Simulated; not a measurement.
Rb$_{4}$Nb$_{2}$F$_{11}$: nudged elastic band (part 1 of 3)

- system: Rb$_{4}$Nb$_{2}$F$_{11}$ (defect cell, 17 atoms in the cell)
- method: DFT with PBE, PAW plane waves, no spin polarisation

The structure derives from an entry of the Crystallography Open Database.

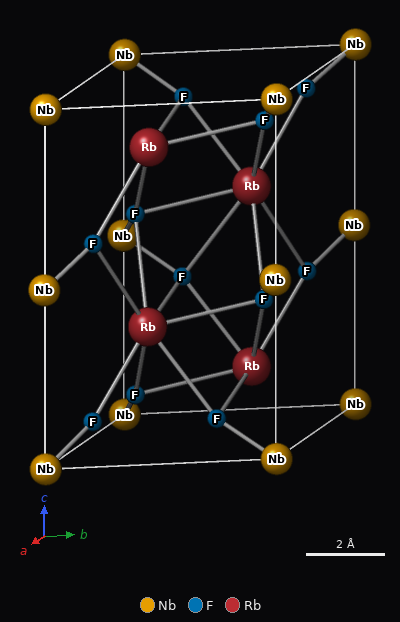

**Figure 1.** The input geometry (ball-and-stick view of the reduced cell, seen slightly off an axis).

Input:
```yaml
crystal:
  lattice:
    - [3.03565609, 5.25791058, 0.0]
    - [-3.03565609, 5.25791058, 0.0]
    - [0.0, 0.0, 9.601854]
  atoms:
    - { symbol: Nb, position: [0.00727661, -0.00592349, -0.0005874] }
    - { symbol: F, position: [0.15128919, 0.69021871, 0.10256705] }
    - { symbol: F, position: [0.14847095, 0.15978175, 0.09508391] }
    - { symbol: F, position: [0.69341911, 0.15376315, 0.10150211] }
    - { symbol: F, position: [0.3048142, 0.84632289, 0.4010703] }
    - { symbol: F, position: [0.84053716, 0.84504348, 0.40210331] }
    - { symbol: Rb, position: [0.33126658, 0.33383004, 0.33383628] }
    - { symbol: Rb, position: [0.67001186, 0.66277216, 0.16499644] }
    - { symbol: Nb, position: [-0.00013954, 0.00274699, 0.50237902] }
    - { symbol: F, position: [0.15156854, 0.69467904, 0.60211847] }
    - { symbol: F, position: [0.15367479, 0.15403313, 0.60255613] }
    - { symbol: F, position: [0.69080623, 0.15720321, 0.59938485] }
    - { symbol: F, position: [0.85172753, 0.30657822, 0.90183889] }
    - { symbol: F, position: [0.31033678, 0.84390079, 0.90221937] }
    - { symbol: F, position: [0.84427935, 0.8466469, 0.89606077] }
    - { symbol: Rb, position: [0.34185093, 0.33012212, 0.83384668] }
    - { symbol: Rb, position: [0.66405474, 0.67059796, 0.6649751] }
kpoints:
  mp_grid: { grid: [3, 3, 2] }
magnetization:
  spin_polarized: false
scf:
  occupations: { method: fermi_dirac, width: 0.05 }
hamiltonian:
  pseudopotentials: { kind: paw }
  xc: pbe
basis:
  ecutwfc: 420
neb:
  images: 5
  relax_end_points: true
  climbing: true
  f_tol: 0.1
  max_iterations: 40
  order_check: false
  final_atoms:
    - { symbol: Nb, position: [0.00727661, -0.00592349, -0.0005874] }
    - { symbol: F, position: [0.15128919, 0.69021871, 0.10256705] }
    - { symbol: F, position: [0.14847095, 0.15978175, 0.09508391] }
    - { symbol: F, position: [0.69341911, 0.15376315, 0.10150211] }
    - { symbol: F, position: [-0.15685277, 1.31181669, 0.39746321] }
    - { symbol: F, position: [0.84053716, 0.84504348, 0.40210331] }
    - { symbol: Rb, position: [0.33126658, 0.33383004, 0.33383628] }
    - { symbol: Rb, position: [0.67001186, 0.66277216, 0.16499644] }
    - { symbol: Nb, position: [-0.00013954, 0.00274699, 0.50237902] }
    - { symbol: F, position: [0.15156854, 0.69467904, 0.60211847] }
    - { symbol: F, position: [0.15367479, 0.15403313, 0.60255613] }
    - { symbol: F, position: [0.69080623, 0.15720321, 0.59938485] }
    - { symbol: F, position: [0.85172753, 0.30657822, 0.90183889] }
    - { symbol: F, position: [0.31033678, 0.84390079, 0.90221937] }
    - { symbol: F, position: [0.84427935, 0.8466469, 0.89606077] }
    - { symbol: Rb, position: [0.34185093, 0.33012212, 0.83384668] }
    - { symbol: Rb, position: [0.66405474, 0.67059796, 0.6649751] }
```

Machine: 4 threads of Arm Neoverse V2, 24 GiB of memory available, shared host.

Command:
```bash
dft run input.yaml --threads 4 --pin off --max-ram 8192MiB --backend cpu --events-out ev --progress --plain --runs-dir out
```

Log:
```
Warning: neb: disabling space-group detection — the band's intermediate images generally break the endpoint symmetry, so no spatial operation reduces the k-mesh or symmetrises the density, except that a semilocal band can use its path's symmetry ahead of convergence; time reversal is kept, so that k and −k are solved as one point where they differ and the mesh holds both, and exact exchange and, on two spinor components, a DFT+U term hold to it where the run has them: on two components no moment then forms, and a state that bears one, which a typed moment (crystal.atoms[].spin; refused beside efield: under a hybrid functional) reaches, can lie lower, under hf by electronvolts; crystal.symmetry.detect: false (a key that needs symmetry detection or time reversal refuses this as the deck is read) with time_reversal: false beside it drops time reversal too
Engine: dft, aarch64-unknown-linux-gnu
Pseudopotentials: kind: paw
Pseudopotential: Nb, paw, valence charge 13, recommended cutoff 420 eV (normal), Nb.paw
Pseudopotential: F, paw, valence charge 7, recommended cutoff 420 eV (normal), F.paw
Pseudopotential: Rb, paw, valence charge 9, recommended cutoff 420 eV (normal), Rb.paw
Functional definition: PBE
  parameter kappa = 0.804
  parameter beta = 0.06672455060314922
  exchange = pbe_x(kappa = kappa, mu = beta*pi^2/3)
  correlation = pbe_c(beta = beta)
parallel-image band execution: 2 concurrent image workers
NEB image 0
Crystal: 17 atoms, lattice volume = 306.514 Å³
Basis set: ecut = 420 eV, 5931 PW (Γ), exchange–correlation on 90×90×144 points (8 copies of the dense FFT grid, shifted against one another)
Bands: 87, of which v1, the nominal top of the filled ones, is band 70 counted from 1 (69 counted from 0)
Symmetry: 1 space group operations
k-points: 10 of 18 (time reversal used)
Non-local potential: Nb, projectors of the file, l = 0: 3, l = 1: 2, l = 2: 2, l = 3: 1
Non-local potential: F, projectors of the file, l = 0: 2, l = 1: 2, l = 2: 1
Non-local potential: Rb, projectors of the file, l = 0: 3, l = 1: 2, l = 2: 2
PAW form: soft (Blöchl's): semilocal exchange-correlation on the pseudo side does not see the compensation charge
PAW one-centre angular grid: Nb, 590 points (default); XC on 64 Gauss nodes
PAW one-centre angular grid: F, 110 points (default); XC on 64 Gauss nodes
PAW one-centre angular grid: Rb, 110 points (default); XC on 64 Gauss nodes
Initial density: superposition of atomic densities (neutral atoms: chi_scale 0, normalization atom), corrected by the library's trained network
Initial wavefunctions: pseudopotential atomic-orbital guess
Functional: x = pbe(κ = 0.804, μ = 0.2195149727645171), c = pbe(β = 0.06672455060314922)
SCF iter   1: F=—  HF=-31080.816902 eV  |F-HF|=—  |Δ(HF+E_count)|=         —  Δρ=1.03e-2  dr2=1.02e0  ethr=1.77e-3  ⟨swp⟩=6.3  Hψ=3479  notcnv=0  defer=51
preconditioner: auto → LDOS  [metal: Δε(μ)=0.020 eV  Ē_g=11.746 eV  σ=0.050 eV  W_gap=0.10  n_scr=72 (ndim 8)  ℏωp=20.5 eV  f_vac=0.094  D(μ)=15.74/eV (n_scr^D=134)  β→1.0]
SCF iter   2: F=—  HF=-31080.796170 eV  |F-HF|=—  |Δ(HF+E_count)|=   2.07e-2  Δρ=1.36e-2  dr2=2.05e0  ethr=7.33e-4  ⟨swp⟩=2.1  Hψ=1133  notcnv=0  defer=68
SCF iter   3: F=—  HF=-31080.760455 eV  |F-HF|=—  |Δ(HF+E_count)|=   3.57e-2  Δρ=3.07e-3  dr2=5.36e-2  ethr=7.33e-4  ⟨swp⟩=2.0  Hψ=827  notcnv=0  defer=68
SCF iter   4: F=—  HF=-31080.760624 eV  |F-HF|=—  |Δ(HF+E_count)|=   1.69e-4  Δρ=3.10e-3  dr2=8.72e-2  ethr=3.85e-5  ⟨swp⟩=2.0  Hψ=1073  notcnv=0  defer=68
SCF iter   5: F=—  HF=-31080.759294 eV  |F-HF|=—  |Δ(HF+E_count)|=   1.33e-3  Δρ=2.65e-3  dr2=5.26e-2  ethr=3.85e-5  ⟨swp⟩=2.0  Hψ=849  notcnv=0  defer=68
SCF iter   6: F=—  HF=-31080.757396 eV  |F-HF|=—  |Δ(HF+E_count)|=   1.90e-3  Δρ=9.67e-4  dr2=3.58e-3  ethr=3.78e-5  ⟨swp⟩=1.0  Hψ=802  notcnv=0  defer=68
SCF iter   7: F=—  HF=-31080.757543 eV  |F-HF|=—  |Δ(HF+E_count)|=   1.47e-4  Δρ=1.35e-3  dr2=8.63e-3  ethr=2.57e-6  ⟨swp⟩=2.0  Hψ=1456  notcnv=0  defer=68
SCF iter   8: F=—  HF=-31080.757043 eV  |F-HF|=—  |Δ(HF+E_count)|=   5.00e-4  Δρ=5.74e-4  dr2=1.83e-3  ethr=2.57e-6  ⟨swp⟩=1.1  Hψ=841  notcnv=0  defer=68
SCF iter   9: F=—  HF=-31080.756975 eV  |F-HF|=—  |Δ(HF+E_count)|=   6.86e-5  Δρ=2.12e-4  dr2=1.40e-4  ethr=1.32e-6  ⟨swp⟩=1.6  Hψ=809  notcnv=0  defer=68
SCF iter  10: F=—  HF=-31080.756982 eV  |F-HF|=—  |Δ(HF+E_count)|=   6.88e-6  Δρ=2.46e-4  dr2=2.88e-4  ethr=1.00e-7  ⟨swp⟩=2.0  Hψ=1462  notcnv=0  defer=68
SCF iter  11: F=—  HF=-31080.756965 eV  |F-HF|=—  |Δ(HF+E_count)|=   1.67e-5  Δρ=6.91e-5  dr2=1.59e-5  ethr=1.00e-7  ⟨swp⟩=2.1  Hψ=1447  notcnv=0  defer=68
SCF iter  12: F=—  HF=-31080.757304 eV  |F-HF|=—  |Δ(HF+E_count)|=   3.39e-4  Δρ=3.83e-5  dr2=7.08e-6  ethr=1.15e-8  ⟨swp⟩=2.0  Hψ=1489  notcnv=0  defer=68
SCF iter  13: F=—  HF=-31080.757304 eV  |F-HF|=—  |Δ(HF+E_count)|=   3.15e-7  Δρ=1.58e-5  dr2=1.02e-6  ethr=5.10e-9  ⟨swp⟩=1.4  Hψ=806  notcnv=0  defer=68
SCF iter  14: F=—  HF=-31080.757304 eV  |F-HF|=—  |Δ(HF+E_count)|=   8.53e-8  Δρ=9.53e-6  dr2=3.16e-7  ethr=7.36e-10  ⟨swp⟩=2.0  Hψ=823  notcnv=0  defer=68
SCF iter  15: F=—  HF=-31080.757304 eV  |F-HF|=—  |Δ(HF+E_count)|=   5.11e-9  Δρ=6.27e-6  dr2=1.93e-7  ethr=7.19e-11  ⟨swp⟩=4.0  Hψ=2711  notcnv=0
SCF iter  16: F=-31080.757304 eV  HF=-31080.757304 eV  |F-HF|=1.95e-8  |Δ(HF+E_count)|=   9.38e-9  Δρ=2.63e-6  dr2=2.58e-8  ethr=7.19e-11  ⟨swp⟩=2.0  Hψ=2779  notcnv=0
SCF 1 converged in 16 iterations: F = -31080.757304 eV  dr2 = 2.58e-8
  greatest PAW one-centre occupation: 0.999 electrons in one spin orbital (limit 2), on the Nb atom at site 0 (counted from 0), in its partial waves of l = 0
NSCF: frozen V_eff on 10 k-points
NEB image 6
SCF iter   1: F=—  HF=-31080.927700 eV  |F-HF|=—  |Δ(HF+E_count)|=         —  Δρ=1.06e-2  dr2=1.15e0  ethr=1.77e-3  ⟨swp⟩=6.3  Hψ=3481  notcnv=0  defer=40
preconditioner: auto → LDOS  [metal: Δε(μ)=0.020 eV  Ē_g=11.731 eV  σ=0.050 eV  W_gap=0.10  n_scr=72 (ndim 8)  ℏωp=20.5 eV  f_vac=0.093  D(μ)=15.76/eV (n_scr^D=134)  β→1.0]
SCF iter   2: F=—  HF=-31080.913872 eV  |F-HF|=—  |Δ(HF+E_count)|=   1.38e-2  Δρ=1.44e-2  dr2=2.36e0  ethr=8.27e-4  ⟨swp⟩=2.0  Hψ=1122  notcnv=0  defer=64
SCF iter   3: F=—  HF=-31080.873776 eV  |F-HF|=—  |Δ(HF+E_count)|=   4.01e-2  Δρ=3.01e-3  dr2=6.45e-2  ethr=8.27e-4  ⟨swp⟩=1.2  Hψ=808  notcnv=0  defer=64
SCF iter   4: F=—  HF=-31080.874015 eV  |F-HF|=—  |Δ(HF+E_count)|=   2.39e-4  Δρ=2.91e-3  dr2=7.70e-2  ethr=4.64e-5  ⟨swp⟩=1.9  Hψ=880  notcnv=0  defer=64
SCF iter   5: F=—  HF=-31080.872923 eV  |F-HF|=—  |Δ(HF+E_count)|=   1.09e-3  Δρ=2.47e-3  dr2=4.52e-2  ethr=4.64e-5  ⟨swp⟩=2.0  Hψ=816  notcnv=0  defer=64
SCF iter   6: F=—  HF=-31080.871323 eV  |F-HF|=—  |Δ(HF+E_count)|=   1.60e-3  Δρ=9.72e-4  dr2=3.64e-3  ethr=3.25e-5  ⟨swp⟩=1.0  Hψ=806  notcnv=0  defer=64
SCF iter   7: F=—  HF=-31080.871697 eV  |F-HF|=—  |Δ(HF+E_count)|=   3.74e-4  Δρ=1.63e-3  dr2=1.26e-2  ethr=2.62e-6  ⟨swp⟩=2.2  Hψ=1484  notcnv=0  defer=64
SCF iter   8: F=—  HF=-31080.870990 eV  |F-HF|=—  |Δ(HF+E_count)|=   7.06e-4  Δρ=6.03e-4  dr2=1.67e-3  ethr=2.62e-6  ⟨swp⟩=2.0  Hψ=854  notcnv=0  defer=64
SCF iter   9: F=—  HF=-31080.870927 eV  |F-HF|=—  |Δ(HF+E_count)|=   6.39e-5  Δρ=2.77e-4  dr2=2.28e-4  ethr=1.20e-6  ⟨swp⟩=2.0  Hψ=1453  notcnv=0  defer=64
SCF iter  10: F=—  HF=-31080.870905 eV  |F-HF|=—  |Δ(HF+E_count)|=   2.12e-5  Δρ=2.79e-4  dr2=3.29e-4  ethr=1.64e-7  ⟨swp⟩=2.0  Hψ=1154  notcnv=0  defer=64
SCF iter  11: F=—  HF=-31080.870879 eV  |F-HF|=—  |Δ(HF+E_count)|=   2.59e-5  Δρ=6.07e-5  dr2=1.96e-5  ethr=1.64e-7  ⟨swp⟩=2.0  Hψ=942  notcnv=0  defer=64
SCF iter  12: F=—  HF=-31080.871246 eV  |F-HF|=—  |Δ(HF+E_count)|=   3.66e-4  Δρ=3.06e-5  dr2=4.54e-6  ethr=1.41e-8  ⟨swp⟩=2.0  Hψ=924  notcnv=0  defer=64
SCF iter  13: F=—  HF=-31080.871246 eV  |F-HF|=—  |Δ(HF+E_count)|=   3.67e-8  Δρ=2.07e-5  dr2=1.21e-6  ethr=3.27e-9  ⟨swp⟩=2.0  Hψ=822  notcnv=0  defer=64
SCF iter  14: F=—  HF=-31080.871246 eV  |F-HF|=—  |Δ(HF+E_count)|=   2.94e-9  Δρ=9.36e-6  dr2=3.83e-7  ethr=8.71e-10  ⟨swp⟩=2.0  Hψ=1493  notcnv=0  defer=64
SCF iter  15: F=—  HF=-31080.871246 eV  |F-HF|=—  |Δ(HF+E_count)|=   4.77e-9  Δρ=6.78e-6  dr2=2.33e-7  ethr=2.76e-10  ⟨swp⟩=2.0  Hψ=881  notcnv=0  defer=64
SCF iter  16: F=-31080.871246 eV  HF=-31080.871246 eV  |F-HF|=3.44e-8  |Δ(HF+E_count)|=   1.29e-8  Δρ=2.92e-6  dr2=4.31e-8  ethr=7.19e-11  ⟨swp⟩=3.0  Hψ=2756  notcnv=0
SCF 2 converged in 16 iterations: F = -31080.871246 eV  dr2 = 4.31e-8
[... from here on the iterations of each SCF are left out, up to the last one ...]
NSCF: frozen V_eff on 10 k-points
NEB end point (image 0): max|allowed force component| = 2.930e0 eV/Å (the criterion of neb.relax_end_points is 2.000e-2)
NEB end point (image 6): max|allowed force component| = 3.108e0 eV/Å (the criterion of neb.relax_end_points is 2.000e-2)
NEB image 0, for its relaxation
Initial density: handed on by an earlier stage of this run
Initial wavefunctions: those handed on with the density
preconditioner: auto → LDOS  [metal: Δε(μ)=0.019 eV  Ē_g=11.700 eV  σ=0.050 eV  W_gap=0.09  n_scr=72 (ndim 8)  ℏωp=20.5 eV  f_vac=0.087  D(μ)=18.84/eV (n_scr^D=184)  β→1.0]
SCF 3 converged in 2 iterations: F = -31080.757304 eV  dr2 = 1.40e-8
NEB image 0, for its relaxation
preconditioner: auto → LDOS  [metal: Δε(μ)=0.024 eV  Ē_g=11.150 eV  σ=0.050 eV  W_gap=0.12  n_scr=72 (ndim 8)  ℏωp=20.5 eV  f_vac=0.068  D(μ)=26.38/eV (n_scr^D=312)  β→1.0]
SCF 4 converged in 20 iterations: F = -31082.645701 eV  dr2 = 4.96e-8
NEB image 0, for its relaxation
preconditioner: auto → LDOS  [metal: Δε(μ)=0.029 eV  Ē_g=11.008 eV  σ=0.050 eV  W_gap=0.14  n_scr=72 (ndim 8)  ℏωp=20.5 eV  f_vac=0.082  D(μ)=29.36/eV (n_scr^D=378)  β→1.0]
SCF 5 converged in 18 iterations: F = -31082.908170 eV  dr2 = 1.78e-8
NEB image 0, for its relaxation
preconditioner: auto → LDOS  [metal: Δε(μ)=0.008 eV  Ē_g=11.004 eV  σ=0.050 eV  W_gap=0.04  n_scr=72 (ndim 8)  ℏωp=20.5 eV  f_vac=0.092  D(μ)=30.69/eV (n_scr^D=390)  β→1.0]
SCF 6 converged in 18 iterations: F = -31082.983503 eV  dr2 = 7.84e-9
NEB image 0, for its relaxation
preconditioner: auto → LDOS  [metal: Δε(μ)=0.009 eV  Ē_g=11.057 eV  σ=0.050 eV  W_gap=0.04  n_scr=72 (ndim 8)  ℏωp=20.5 eV  f_vac=0.101  D(μ)=29.20/eV (n_scr^D=378)  β→1.0]
SCF 7 converged in 20 iterations: F = -31083.019754 eV  dr2 = 4.95e-8
NEB image 0, for its relaxation
preconditioner: auto → LDOS  [metal: Δε(μ)=0.136 eV  Ē_g=11.094 eV  σ=0.050 eV  W_gap=0.47  n_scr=72 (ndim 8)  ℏωp=20.5 eV  f_vac=0.100  D(μ)=17.15/eV (n_scr^D=158)  β→1.0]
SCF 8 converged in 14 iterations: F = -31083.031459 eV  dr2 = 7.91e-8
NEB image 0, for its relaxation
preconditioner: auto → LDOS  [metal: Δε(μ)=0.112 eV  Ē_g=11.094 eV  σ=0.050 eV  W_gap=0.45  n_scr=72 (ndim 8)  ℏωp=20.5 eV  f_vac=0.100  D(μ)=18.21/eV (n_scr^D=184)  β→1.0]
SCF 9 converged in 14 iterations: F = -31083.031144 eV  dr2 = 5.12e-8
NEB image 0, for its relaxation
preconditioner: auto → LDOS  [metal: Δε(μ)=0.121 eV  Ē_g=11.093 eV  σ=0.050 eV  W_gap=0.48  n_scr=72 (ndim 8)  ℏωp=20.5 eV  f_vac=0.100  D(μ)=18.07/eV (n_scr^D=182)  β→1.0]
SCF 10 converged in 11 iterations: F = -31083.034428 eV  dr2 = 6.27e-8
NEB image 0, for its relaxation
preconditioner: auto → LDOS  [insulator: Δε(μ)=0.140 eV  Ē_g=11.094 eV  σ=0.050 eV  W_gap=0.51  n_scr=72 (ndim 8)  ℏωp=20.5 eV  f_vac=0.100  D(μ)=17.39/eV (n_scr^D=158)  ε∞_Penn≈4.4  β→1.0]
SCF 11 converged in 10 iterations: F = -31083.034687 eV  dr2 = 1.00e-7
NEB image 0
preconditioner: auto → LDOS  [insulator: Δε(μ)=0.142 eV  Ē_g=11.094 eV  σ=0.050 eV  W_gap=0.52  n_scr=72 (ndim 8)  ℏωp=20.5 eV  f_vac=0.100  D(μ)=17.33/eV (n_scr^D=158)  ε∞_Penn≈4.4  β→1.0]
SCF 12 converged in 2 iterations: F = -31083.034687 eV  dr2 = 8.58e-8
NSCF: frozen V_eff on 10 k-points
NEB end point (image 0): relaxed in 127 SCF iterations, 2.277384 eV lower, largest move of an atom 0.490 Å; not tested for a saddle point
NEB image 6, for its relaxation
preconditioner: auto → LDOS  [metal: Δε(μ)=0.018 eV  Ē_g=11.686 eV  σ=0.050 eV  W_gap=0.09  n_scr=72 (ndim 8)  ℏωp=20.5 eV  f_vac=0.087  D(μ)=18.68/eV (n_scr^D=184)  β→1.0]
SCF 13 converged in 2 iterations: F = -31080.871246 eV  dr2 = 1.71e-8
NEB image 6, for its relaxation
preconditioner: auto → LDOS  [metal: Δε(μ)=0.016 eV  Ē_g=11.147 eV  σ=0.050 eV  W_gap=0.08  n_scr=72 (ndim 8)  ℏωp=20.5 eV  f_vac=0.069  D(μ)=27.03/eV (n_scr^D=312)  β→1.0]
SCF 14 converged in 20 iterations: F = -31082.679038 eV  dr2 = 2.44e-8
NEB image 6, for its relaxation
preconditioner: auto → LDOS  [metal: Δε(μ)=0.040 eV  Ē_g=11.003 eV  σ=0.050 eV  W_gap=0.20  n_scr=72 (ndim 8)  ℏωp=20.5 eV  f_vac=0.083  D(μ)=28.37/eV (n_scr^D=336)  β→1.0]
SCF 15 converged in 41 iterations: F = -31082.919172 eV  dr2 = 7.08e-8
NEB image 6, for its relaxation
preconditioner: auto → LDOS  [metal: Δε(μ)=0.003 eV  Ē_g=11.013 eV  σ=0.050 eV  W_gap=0.02  n_scr=72 (ndim 8)  ℏωp=20.5 eV  f_vac=0.093  D(μ)=30.03/eV (n_scr^D=390)  β→1.0]
SCF 16 converged in 17 iterations: F = -31082.989402 eV  dr2 = 6.42e-8
```

Timing: the run behind this (17 atoms in its input) took 9.9 min of wall time on 4 threads of Arm Neoverse V2. The machine was shared, so the time is rough. The program was a development build.
